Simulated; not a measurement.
# 1H-MoS₂ monolayer: density of states by element and shell

1H-MoS₂ monolayer, with a = 3.169 Å in the plane. Computed with PBEsol (a plane-wave cutoff of 420 eV and 12 × 12 × 1 k-points). The curves are smoothed (Gaussian, σ = 0.15 eV). Zero is the top of the valence band.

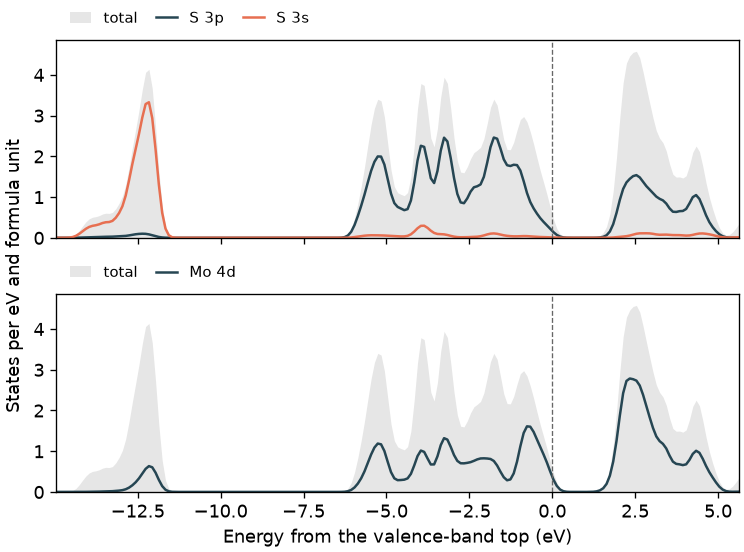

At the top of the valence band, within 1 eV of its edge, the states are a mix of Mo 4d (59 %) and S 3p (36 %). Above the gap of 1.6 eV, the first 1.5 eV of empty states are mostly Mo 4d (60 %) with S 3p (33 %). The tallest filled peak in the plot stands near −12.2 eV and is mostly S 3s (81 %) with Mo 4d (15 %). The filled states in the plot form two groups, 5.7 eV from each other: 14 electrons per formula unit between −6.1 and 0.0 eV (S 3p leads) and 4 electrons per formula unit between −14.4 and −11.8 eV (S 3s leads).

PBEsol as a rule gives too small a gap.

The run (SCF, states at listed k-points, fields at the nuclei and DOS, PBEsol, MoS2, 3 atoms, k-mesh 12×12×1, cutoff 420 eV) took 5.4 s on 4 threads of Intel Xeon Platinum 8488C (Sapphire Rapids), shared host.
